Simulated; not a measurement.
# NaCuH3: one candidate of a structure search, part 2 of 3

The task: take a trial cell of NaCuH3 to zero force and stress.

DFT PBE, scalar-relativistic, plane waves, PAW. Earlier steps stand in the parts before.

## (3) Rough relaxation on the coarse mesh

File input.yaml:

```yaml
crystal:
  lattice:
    - [3.43902355, 0.0, 0.0]
    - [-1.71951178, 2.97828176, 0.0]
    - [0.0, 0.0, 10.80417055]
  atoms:
    - { symbol: Na, position: [0.0, 0.0, 0.5] }
    - { symbol: Na, position: [0.0, 0.0, 0.0] }
    - { symbol: Cu, position: [0.66666667, 0.33333333, 0.75] }
    - { symbol: Cu, position: [0.33333333, 0.66666667, 0.25] }
    - { symbol: H, position: [0.33333333, 0.66666667, 0.41547698] }
    - { symbol: H, position: [0.66666667, 0.33333333, 0.91547698] }
    - { symbol: H, position: [0.66666667, 0.33333333, 0.58452302] }
    - { symbol: H, position: [0.33333333, 0.66666667, 0.08452302] }
    - { symbol: H, position: [0.0, 0.0, 0.25] }
    - { symbol: H, position: [0.0, 0.0, 0.75] }
basis:
  ecutwfc: 420
kpoints:
  mp_grid: { grid: [6, 6, 2] }
hamiltonian:
  xc: pbe
scf:
  occupations: { method: gaussian, width: 0.1 }
  lower_state_search: "off"
output:
  forces: true
  stress: true
  eigenvalues: true
relax:
  adjacent_minimum: "off"
  f_tol: 0.04
  max_steps: 70
  cell: { stress_tol: 0.4 }
```

The run is started by

```sh
dft run input.yaml --threads 1 --pin off --max-ram 2048MiB --backend cpu --events-out ev --progress --plain --runs-dir out
```

What it wrote:

```text
Warning: RAYON_NUM_THREADS=1 ignored (pool sized by the plan → 1); use --threads N
Engine: dft, aarch64-unknown-linux-gnu
Pseudopotentials: kind: paw
Pseudopotential: Na, paw, valence charge 9, recommended cutoff 420 eV (normal), Na.paw
Pseudopotential: Cu, paw, valence charge 19, recommended cutoff 420 eV (normal), Cu.paw
Pseudopotential: H, paw, valence charge 1, recommended cutoff 420 eV (normal), H.paw
Functional definition: PBE
  parameter kappa = 0.804
  parameter beta = 0.06672455060314922
  exchange = pbe_x(kappa = kappa, mu = beta*pi^2/3)
  correlation = pbe_c(beta = beta)
Crystal: 10 atoms, lattice volume = 110.660 Å³
Basis set: ecut = 420 eV, 2149 PW (Γ), exchange–correlation on 48×48×150 points (8 copies of the dense FFT grid, shifted against one another)
Bands: 41, of which v1, the nominal top of the filled ones, is band 31 counted from 1 (30 counted from 0)
Symmetry: 24 space group operations
Space group: P63/mmc (ITA 194), of the structure as read, at distance tolerance 4.8e-5 Å
k-points: 14 of 72
Non-local potential: Na, projectors of the file, l = 0: 3, l = 1: 2, l = 2: 1
Non-local potential: Cu, projectors of the file, l = 0: 3, l = 1: 2, l = 2: 3, l = 3: 1
Non-local potential: H, projectors of the file, l = 0: 2, l = 1: 1
PAW form: soft (Blöchl's): semilocal exchange-correlation on the pseudo side does not see the compensation charge
PAW one-centre angular grid: Na, 110 points (default); XC on 64 Gauss nodes
PAW one-centre angular grid: Cu, 590 points (default); XC on 64 Gauss nodes
PAW one-centre angular grid: H, 110 points (default); XC on 64 Gauss nodes
Initial density: superposition of atomic densities (neutral atoms: chi_scale 0, normalization atom), corrected by the library's trained network
Initial wavefunctions: pseudopotential atomic-orbital guess
Functional: x = pbe(κ = 0.804, μ = 0.2195149727645171), c = pbe(β = 0.06672455060314922)
SCF iter   1: F=—  HF=-16316.572939 eV  |F-HF|=—  |Δ(HF+E_count)|=         —  Δρ=9.10e-3  dr2=8.82e-2  ethr=1.77e-3  ⟨swp⟩=6.2  Hψ=2324  notcnv=0  defer=24
preconditioner: auto → LDOS  [insulator: Δε(μ)=0.140 eV  Ē_g=14.562 eV  σ=0.100 eV  W_gap=0.63  n_scr=38 (ndim 8)  ℏωp=22.9 eV  f_vac=0.054  D(μ)=2.06/eV (n_scr^D=6)  ε∞_Penn≈3.5  β→1.0]
SCF iter   2: F=—  HF=-16316.563038 eV  |F-HF|=—  |Δ(HF+E_count)|=   9.90e-3  Δρ=1.07e-2  dr2=6.29e-2  ethr=1.42e-4  ⟨swp⟩=2.0  Hψ=1179  notcnv=0  defer=53
SCF iter   3: F=—  HF=-16316.551121 eV  |F-HF|=—  |Δ(HF+E_count)|=   1.19e-2  Δρ=5.51e-3  dr2=1.95e-2  ethr=1.02e-4  ⟨swp⟩=2.0  Hψ=1016  notcnv=0  defer=53
SCF iter   4: F=—  HF=-16316.546924 eV  |F-HF|=—  |Δ(HF+E_count)|=   4.20e-3  Δρ=1.99e-3  dr2=2.52e-3  ethr=3.14e-5  ⟨swp⟩=2.0  Hψ=734  notcnv=0  defer=48
SCF iter   5: F=—  HF=-16316.546297 eV  |F-HF|=—  |Δ(HF+E_count)|=   6.27e-4  Δρ=2.80e-4  dr2=5.43e-5  ethr=4.06e-6  ⟨swp⟩=2.0  Hψ=690  notcnv=0  defer=48
SCF iter   6: F=—  HF=-16316.546290 eV  |F-HF|=—  |Δ(HF+E_count)|=   6.72e-6  Δρ=3.85e-5  dr2=1.90e-6  ethr=8.75e-8  ⟨swp⟩=2.0  Hψ=712  notcnv=0  defer=48
SCF iter   7: F=—  HF=-16316.546290 eV  |F-HF|=—  |Δ(HF+E_count)|=   1.11e-7  Δρ=3.13e-5  dr2=8.66e-7  ethr=3.07e-9  ⟨swp⟩=1.0  Hψ=521  notcnv=0  defer=48
SCF iter   8: F=-16316.546290 eV  HF=-16316.546290 eV  |F-HF|=2.38e-8  |Δ(HF+E_count)|=   1.55e-7  Δρ=6.07e-6  dr2=3.07e-8  ethr=1.61e-10  ⟨swp⟩=8.5  Hψ=2729  notcnv=0
SCF 1 converged in 8 iterations: F = -16316.546290 eV  dr2 = 3.07e-8
relax step   1: F+E_penalty+E_count = -16316.54629014 eV  Δ(F+E_penalty+E_count) = +0.000e0 eV  max|allowed force component| = 1.565e0 eV/Å  Δτ_max = 0.0000 Å  P = -6.640 GPa  Ω = 110.660 Å³  (8 SCF iters, dr2 threshold 1.00e-7 eV, accepted)
Crystal: 10 atoms, lattice volume = 102.338 Å³
Basis set: ecut = 420 eV, 2003 PW (Γ), exchange–correlation on 48×48×150 points (8 copies of the dense FFT grid, shifted against one another)
Initial density: handed on by an earlier stage of this run
Initial wavefunctions: those handed on with the density
iter 1 solved again at ethr=1.32e-3 eV; its pass at ethr=3.10e-3 eV (dr2=8.16e-1 eV) is discarded
SCF iter   1: F=—  HF=-16317.740278 eV  |F-HF|=—  |Δ(HF+E_count)|=         —  Δρ=3.58e-2  dr2=8.19e-1  ethr=1.32e-3  ⟨swp⟩=1.6  Hψ=2551  notcnv=0
preconditioner: auto → LDOS  [metal: Δε(μ)=0.128 eV  Ē_g=15.095 eV  σ=0.100 eV  W_gap=0.47  n_scr=38 (ndim 8)  ℏωp=23.8 eV  f_vac=0.033  D(μ)=1.24/eV (n_scr^D=4)  β→1.0]
SCF iter   2: F=—  HF=-16317.755525 eV  |F-HF|=—  |Δ(HF+E_count)|=   1.52e-2  Δρ=3.83e-2  dr2=7.92e-1  ethr=1.32e-3  ⟨swp⟩=2.1  Hψ=1125  notcnv=0
SCF iter   3: F=—  HF=-16317.568736 eV  |F-HF|=—  |Δ(HF+E_count)|=   1.87e-1  Δρ=1.17e-2  dr2=8.58e-2  ethr=1.28e-3  ⟨swp⟩=2.0  Hψ=975  notcnv=0  defer=52
SCF iter   4: F=—  HF=-16317.549896 eV  |F-HF|=—  |Δ(HF+E_count)|=   1.88e-2  Δρ=2.33e-3  dr2=3.60e-3  ethr=1.38e-4  ⟨swp⟩=2.0  Hψ=717  notcnv=0  defer=52
SCF iter   5: F=—  HF=-16317.549191 eV  |F-HF|=—  |Δ(HF+E_count)|=   7.05e-4  Δρ=6.54e-4  dr2=3.25e-4  ethr=5.81e-6  ⟨swp⟩=2.0  Hψ=713  notcnv=0  defer=52
SCF iter   6: F=—  HF=-16317.549158 eV  |F-HF|=—  |Δ(HF+E_count)|=   3.34e-5  Δρ=1.70e-4  dr2=2.96e-5  ethr=5.24e-7  ⟨swp⟩=2.1  Hψ=600  notcnv=0  defer=52
SCF iter   7: F=-16317.549154 eV  HF=-16317.549154 eV  |F-HF|=1.17e-7  |Δ(HF+E_count)|=   3.97e-6  Δρ=1.42e-5  dr2=2.39e-7  ethr=1.61e-9  ⟨swp⟩=7.6  Hψ=2813  notcnv=0
SCF 2 converged in 7 iterations: F = -16317.549154 eV  dr2 = 2.39e-7
relax step   2: F+E_penalty+E_count = -16317.54915367 eV  Δ(F+E_penalty+E_count) = -1.003e0 eV  max|allowed force component| = 1.838e-1 eV/Å  Δτ_max = 0.1965 Å  P = -1.434 GPa  Ω = 102.338 Å³  energy of the carried Pulay correction = +6.973e-3 eV  (7 SCF iters, dr2 threshold 1.00e-6 eV, accepted)
Crystal: 10 atoms, lattice volume = 98.433 Å³
Basis set: ecut = 420 eV, 1967 PW (Γ), exchange–correlation on 48×48×150 points (8 copies of the dense FFT grid, shifted against one another)
iter 1 solved again at ethr=2.75e-4 eV; its pass at ethr=3.10e-3 eV (dr2=1.70e-1 eV) is discarded
SCF iter   1: F=—  HF=-16317.597018 eV  |F-HF|=—  |Δ(HF+E_count)|=         —  Δρ=1.47e-2  dr2=1.72e-1  ethr=2.75e-4  ⟨swp⟩=2.1  Hψ=2366  notcnv=0
preconditioner: auto → LDOS  [insulator: Δε(μ)=0.170 eV  Ē_g=15.381 eV  σ=0.100 eV  W_gap=0.54  n_scr=38 (ndim 8)  ℏωp=24.3 eV  f_vac=0.038  D(μ)=1.15/eV (n_scr^D=4)  ε∞_Penn≈3.5  β→1.0]
SCF iter   2: F=—  HF=-16317.586210 eV  |F-HF|=—  |Δ(HF+E_count)|=   1.08e-2  Δρ=1.31e-2  dr2=9.21e-2  ethr=2.75e-4  ⟨swp⟩=2.0  Hψ=917  notcnv=0
SCF iter   3: F=—  HF=-16317.565354 eV  |F-HF|=—  |Δ(HF+E_count)|=   2.09e-2  Δρ=1.74e-3  dr2=2.27e-3  ethr=1.49e-4  ⟨swp⟩=2.0  Hψ=943  notcnv=0  defer=38
SCF iter   4: F=—  HF=-16317.565093 eV  |F-HF|=—  |Δ(HF+E_count)|=   2.61e-4  Δρ=3.65e-4  dr2=6.40e-5  ethr=3.65e-6  ⟨swp⟩=2.0  Hψ=731  notcnv=0  defer=38
SCF iter   5: F=—  HF=-16317.565152 eV  |F-HF|=—  |Δ(HF+E_count)|=   5.94e-5  Δρ=9.16e-5  dr2=4.20e-6  ethr=1.03e-7  ⟨swp⟩=2.1  Hψ=810  notcnv=0  defer=38
SCF iter   6: F=-16317.565154 eV  HF=-16317.565154 eV  |F-HF|=1.95e-9  |Δ(HF+E_count)|=   1.14e-6  Δρ=1.29e-5  dr2=8.21e-8  ethr=1.61e-9  ⟨swp⟩=8.1  Hψ=2639  notcnv=0
SCF 3 converged in 6 iterations: F = -16317.565154 eV  dr2 = 8.21e-8
relax step   3: F+E_penalty+E_count = -16317.56515361 eV  Δ(F+E_penalty+E_count) = -1.600e-2 eV  max|allowed force component| = 1.342e-1 eV/Å  Δτ_max = 0.0069 Å  P = +0.939 GPa  Ω = 98.433 Å³  energy of the carried Pulay correction = +1.044e-2 eV  (6 SCF iters, dr2 threshold 1.00e-6 eV, accepted)
Crystal: 10 atoms, lattice volume = 99.879 Å³
Basis set: ecut = 420 eV, 1979 PW (Γ), exchange–correlation on 48×48×150 points (8 copies of the dense FFT grid, shifted against one another)
iter 1 solved again at ethr=3.72e-5 eV; its pass at ethr=3.10e-3 eV (dr2=2.31e-2 eV) is discarded
SCF iter   1: F=—  HF=-16317.574009 eV  |F-HF|=—  |Δ(HF+E_count)|=         —  Δρ=5.47e-3  dr2=2.33e-2  ethr=3.72e-5  ⟨swp⟩=1.0  Hψ=2256  notcnv=0
preconditioner: auto → LDOS  [insulator: Δε(μ)=0.178 eV  Ē_g=15.420 eV  σ=0.100 eV  W_gap=0.51  n_scr=38 (ndim 8)  ℏωp=24.1 eV  f_vac=0.048  D(μ)=1.12/eV (n_scr^D=4)  ε∞_Penn≈3.4  β→1.0]
SCF iter   2: F=—  HF=-16317.573287 eV  |F-HF|=—  |Δ(HF+E_count)|=   7.22e-4  Δρ=5.48e-3  dr2=1.66e-2  ethr=3.72e-5  ⟨swp⟩=2.1  Hψ=890  notcnv=0
SCF iter   3: F=—  HF=-16317.569584 eV  |F-HF|=—  |Δ(HF+E_count)|=   3.70e-3  Δρ=3.52e-4  dr2=1.17e-4  ethr=2.67e-5  ⟨swp⟩=2.0  Hψ=810  notcnv=0
SCF iter   4: F=—  HF=-16317.569591 eV  |F-HF|=—  |Δ(HF+E_count)|=   6.45e-6  Δρ=1.48e-4  dr2=1.02e-5  ethr=1.89e-7  ⟨swp⟩=2.1  Hψ=788  notcnv=0
SCF iter   5: F=—  HF=-16317.569597 eV  |F-HF|=—  |Δ(HF+E_count)|=   5.92e-6  Δρ=5.74e-5  dr2=1.73e-6  ethr=1.61e-9  ⟨swp⟩=7.4  Hψ=2649  notcnv=0
SCF iter   6: F=-16317.569597 eV  HF=-16317.569597 eV  |F-HF|=1.88e-8  |Δ(HF+E_count)|=   9.65e-9  Δρ=8.52e-6  dr2=3.88e-8  ethr=1.61e-9  ⟨swp⟩=5.0  Hψ=2107  notcnv=0
SCF 4 converged in 6 iterations: F = -16317.569597 eV  dr2 = 3.88e-8
relax step   4: F+E_penalty+E_count = -16317.56959662 eV  Δ(F+E_penalty+E_count) = -4.443e-3 eV  max|allowed force component| = 1.412e-2 eV/Å  Δτ_max = 0.0025 Å  P = -0.035 GPa  Ω = 99.879 Å³  energy of the carried Pulay correction = +9.140e-3 eV  (6 SCF iters, dr2 threshold 1.00e-6 eV, accepted)
Basis set: ecut = 420 eV, 1979 PW (Γ), exchange–correlation on 48×48×144 points (8 copies of the dense FFT grid, shifted against one another)
Initial wavefunctions: pseudopotential atomic-orbital guess (no wavefunctions were taken with the density)
iter 1 solved again at ethr=5.43e-8 eV; its pass at ethr=3.10e-3 eV (dr2=3.37e-5 eV) is discarded
SCF iter   1: F=—  HF=-16317.561966 eV  |F-HF|=—  |Δ(HF+E_count)|=         —  Δρ=2.59e-4  dr2=7.56e-6  ethr=5.43e-8  ⟨swp⟩=3.1  Hψ=3720  notcnv=0
preconditioner: auto → LDOS  [insulator: Δε(μ)=0.178 eV  Ē_g=15.386 eV  σ=0.100 eV  W_gap=0.55  n_scr=38 (ndim 8)  ℏωp=24.1 eV  f_vac=0.046  D(μ)=1.14/eV (n_scr^D=4)  ε∞_Penn≈3.4  β→1.0]
SCF iter   2: F=—  HF=-16317.562013 eV  |F-HF|=—  |Δ(HF+E_count)|=   4.74e-5  Δρ=4.09e-4  dr2=1.05e-4  ethr=1.22e-8  ⟨swp⟩=2.0  Hψ=1009  notcnv=0
SCF iter   3: F=—  HF=-16317.561998 eV  |F-HF|=—  |Δ(HF+E_count)|=   1.50e-5  Δρ=8.77e-5  dr2=4.13e-6  ethr=1.22e-8  ⟨swp⟩=2.0  Hψ=1009  notcnv=0
SCF iter   4: F=—  HF=-16317.561998 eV  |F-HF|=—  |Δ(HF+E_count)|=   5.98e-7  Δρ=4.08e-5  dr2=9.84e-7  ethr=6.66e-9  ⟨swp⟩=2.0  Hψ=1006  notcnv=0
SCF iter   5: F=—  HF=-16317.561997 eV  |F-HF|=—  |Δ(HF+E_count)|=   1.70e-7  Δρ=1.43e-5  dr2=1.27e-7  ethr=1.59e-9  ⟨swp⟩=2.0  Hψ=666  notcnv=0
SCF iter   6: F=-16317.561997 eV  HF=-16317.561997 eV  |F-HF|=6.79e-9  |Δ(HF+E_count)|=   2.41e-8  Δρ=2.94e-6  dr2=5.70e-9  ethr=1.03e-11  ⟨swp⟩=3.4  Hψ=2054  notcnv=0
SCF 5 converged in 6 iterations: F = -16317.561997 eV  dr2 = 5.70e-9
relax step   5: F+E_penalty+E_count = -16317.56199746 eV  Δ(F+E_penalty+E_count) = +7.599e-3 eV  max|allowed force component| = 1.379e-2 eV/Å  Δτ_max = 0.0000 Å  P = -0.072 GPa  Ω = 99.879 Å³  stress off target by 1.91e-1 GPa  SCF on the basis re-selected at this cell (its energy is not comparable with the rows above)  (6 SCF iters)
basis re-selected at this cell: Δ(F+E_penalty+E_count) = +7.599e-3 eV, ΔP = -0.037 GPa vs the last step (what re-selecting the basis moved, of the pressure what is left beyond the Pulay correction that the steps carried, after the strain that the cell walked since its last selection, with what the two solves' SCF thresholds leave and, on support functions, any second-order correction that the steps lacked; it is no measure of the basis error at this ecutwfc). The dense FFT grid was sized anew with the basis: this SCF ran on 24×24×72 points, the steps before it on 24×24×75, so part of this shift can come from that change (see relax.cell in the input reference). This SCF's stress stands 1.91e-1 GPa from its target on what of the cell is left free (relax.cell.stress_tol is 4.00e-1 GPa) and its largest allowed force component is 1.38e-2 eV/Å (relax.f_tol is 4.00e-2 eV/Å): within both
SCF converged after 6 iterations
Free energy (F): -16317.561997 eV
Harris-Foulkes:  -16317.561997 eV  (|F-HF|=6.79e-9)
Internal energy: -16317.556287 eV  (E = F + TS)
E sigma→0 (E₀):  -16317.559142 eV
Entropy (-TS):   -0.005711 eV (-0.571 meV/atom)
Fermi energy:    5.026257 eV
--- Per-component energies (eV) ---
  E_band       = -1568.719390
  E_kinetic    = 919.256309
  E_local      = -13961.374092  (includes V_loc(G=0)·N_el)
  E_nonlocal   = 1011.192086
  E_hartree    = 5918.217033
  E_xc         = -310.510641
  E_vxc        = -400.269982  (∫ρ·V_xc dr)
  E_paw        = -3848.017324  (= ΣΔE_a)
  E_vpaw       = -973.960066  (= ΣTr[D̂ρ^β])
  E_aug_tail   = -0.007074  (compensation charges beyond the density's cutoff)
  E_ewald      = -6046.312583
  E_smearing   = -0.005711  (= −TS)
  E_closure    = -0.000000  (closes the sum)
  Σ components = -16317.561997   (vs F -16317.561997, Δ=0.00e0)
--- Forces (eV/Å), atoms counted from 1 ---
  atom   1  Na    -0.00000000    -0.00000000     0.00000000
  atom   2  Na    -0.00000000    -0.00000000     0.00000000
  atom   3  Cu    -0.00000000    -0.00000000    -0.00000000
  atom   4  Cu     0.00000000     0.00000000     0.00000000
  atom   5  H      0.00000000     0.00000000    -0.01378710
  atom   6  H     -0.00000000    -0.00000000    -0.01378710
  atom   7  H     -0.00000000    -0.00000000     0.01378710
  atom   8  H      0.00000000     0.00000000     0.01378710
  atom   9  H     -0.00000000    -0.00000000    -0.00000000
  atom  10  H      0.00000000     0.00000000     0.00000000
  max |Σ_I F_I| component: 6.51e-18 eV/Å
--- Stress (GPa, compression-positive) ---
       -0.012097       0.000000       0.000000
        0.000000      -0.012097      -0.000000
        0.000000      -0.000000      -0.190974
  P = ⅓ Tr σ = -0.0717 GPa (-0.717 kbar)
--- Band table (eV; the first three rows and the last of 14) ---
  k-point 0: bands = ["-107.7249", "-107.7249", "-65.3613", "-65.3613", "-64.9414", "-64.9414", "-64.9414", "-64.9414", "-46.4848", "-46.4848", "-18.3922", "-18.3903", "-18.3838", "-18.3838", "-18.3838", "-18.3838", "-3.0108", "-2.3946", "-0.5169", "0.0464", "0.3357", "1.5770", "2.3457", "2.3457", "2.3495", "2.3495", "2.3647", "2.3647", "2.3652", "2.3652", "5.0142", "7.7197", "11.6875", "12.7223", "13.8442", "14.6573", "15.0613", "15.6668", "15.6668", "16.2697", "16.2697"]
  k-point 1: bands = ["-107.7249", "-107.7249", "-65.3614", "-65.3614", "-64.9414", "-64.9414", "-64.9414", "-64.9414", "-46.4848", "-46.4848", "-18.3912", "-18.3912", "-18.3838", "-18.3838", "-18.3838", "-18.3838", "-2.7598", "-2.7598", "-0.0684", "-0.0684", "0.7280", "0.7280", "2.3476", "2.3476", "2.3476", "2.3476", "2.3649", "2.3649", "2.3649", "2.3649", "6.3477", "6.3477", "12.3712", "12.3712", "14.1119", "14.1119", "15.8276", "15.8276", "15.9179", "15.9179", "15.9179"]
  k-point 2: bands = ["-107.7248", "-107.7248", "-65.3613", "-65.3613", "-64.9420", "-64.9420", "-64.9415", "-64.9415", "-46.4832", "-46.4832", "-18.4089", "-18.4088", "-18.3891", "-18.3891", "-18.3873", "-18.3856", "-2.5962", "-2.0025", "-0.1515", "0.1677", "0.3698", "1.6980", "2.2921", "2.3002", "2.3032", "2.3300", "2.3335", "2.3719", "2.4555", "2.4560", "5.1928", "7.2521", "10.9140", "12.0711", "12.4551", "12.9436", "13.1250", "13.8593", "14.3458", "14.8693", "14.9983"]
  k-point 13: bands = ["-107.7247", "-107.7247", "-65.3611", "-65.3611", "-64.9432", "-64.9432", "-64.9430", "-64.9430", "-46.4774", "-46.4774", "-18.4513", "-18.4513", "-18.4512", "-18.4512", "-18.3699", "-18.3699", "-0.3504", "-0.3504", "0.5128", "0.5128", "2.0862", "2.0862", "2.1147", "2.1147", "2.2025", "2.2025", "2.4708", "2.4708", "3.6123", "3.6123", "4.1092", "4.1092", "7.1902", "7.1902", "9.7703", "9.7703", "11.2154", "11.2154", "13.3056", "13.3056", "13.5051"]
--- Relaxed structure (4 steps of the walk, 4 accepted, 1 SCFs on fresh bases) ---
  F+E_penalty+E_count = -16317.56199746 eV   max|allowed force component| = 1.379e-2 eV/Å   (the final SCF, on the basis selected at the relaxed cell)
  cell:  # Å, volume = 99.8785 Å³
    - [3.332796811640233, 2.7975834778019176e-9, 3.7320925831884216e-27]
    - [-1.6663984082428949, 2.8862867031334303, 3.8504267580034195e-18]
    - [-3.467297577848384e-33, 1.3968009331091367e-17, 10.383020758605078]
  atoms:
    - { symbol: Na, position: [1.3481509610710651e-33, -3.851859888774472e-34, 0.5] }
    - { symbol: Na, position: [1.6632861867540732e-33, -4.324526028959838e-35, 1.204204062645606e-20] }
    - { symbol: Cu, position: [0.6666666666666667, 0.3333333333333334, 0.75] }
    - { symbol: Cu, position: [0.33333333333333337, 0.6666666666666667, 0.25] }
    - { symbol: H, position: [0.33333333333333337, 0.6666666666666667, 0.3981573941996112] }
    - { symbol: H, position: [0.6666666666666667, 0.3333333333333334, 0.8981573941996114] }
    - { symbol: H, position: [0.6666666666666667, 0.3333333333333334, 0.6018426058003888] }
    - { symbol: H, position: [0.33333333333333337, 0.6666666666666667, 0.1018426058003888] }
    - { symbol: H, position: [-3.274080905458301e-33, -9.62964972193618e-34, 0.25] }
    - { symbol: H, position: [-2.311115933264683e-33, 1.5407439555097887e-33, 0.75] }
```

Wall time 18 s (1 thread of Arm Neoverse V2, shared host); peak memory 0.38 GiB.

Relaxation path:

```csv
step,E - E(step 1) (eV/cell),largest force component (eV/Å),pressure (GPa),volume (Å³)
1,0.0000,1.5652,-6.64,110.66
2,-1.0029,0.1838,-1.43,102.34
3,-1.0189,0.1342,0.94,98.43
4,-1.0233,0.0141,-0.04,99.88
5,-1.0157,0.0138,-0.07,99.88
```

Step 1 is the start. Step 5 repeats the geometry before it on a plane-wave basis chosen anew for that cell, so its energy need not be comparable with the rows above.

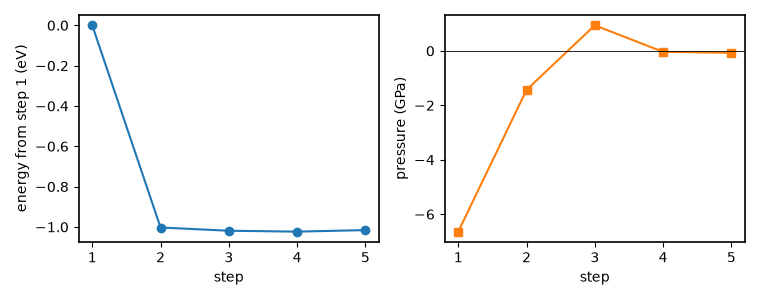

Energy and pressure along the relaxation.

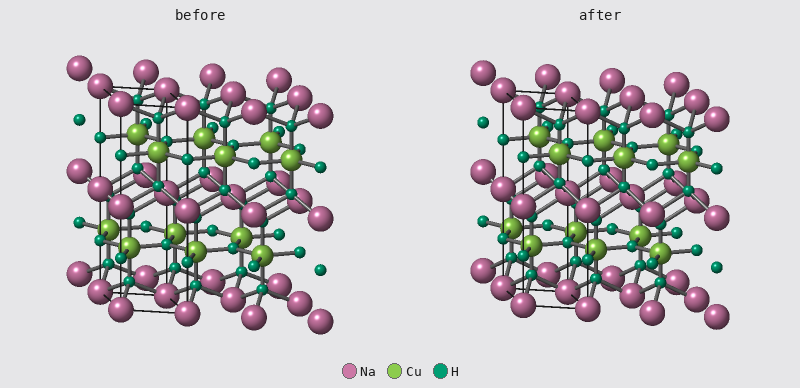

Before and after, at one scale.

|  | before | after | change |
| --- | --- | --- | --- |
| a (Å) | 3.439 | 3.333 | -3.1 % |
| b (Å) | 3.439 | 3.333 | -3.1 % |
| c (Å) | 10.804 | 10.383 | -3.9 % |
| volume (Å³/atom) | 11.07 | 9.99 | -9.7 % |
| shortest distance (Å) | 1.788 | 1.538 | -14.0 % |
| space group (0.01 Å) | P6_3/mmc | P6_3/mmc | same |

The run keeps the 24 symmetry operations of the start, so it could not have lowered the symmetry.

(Part 2 of 3 ends here.)
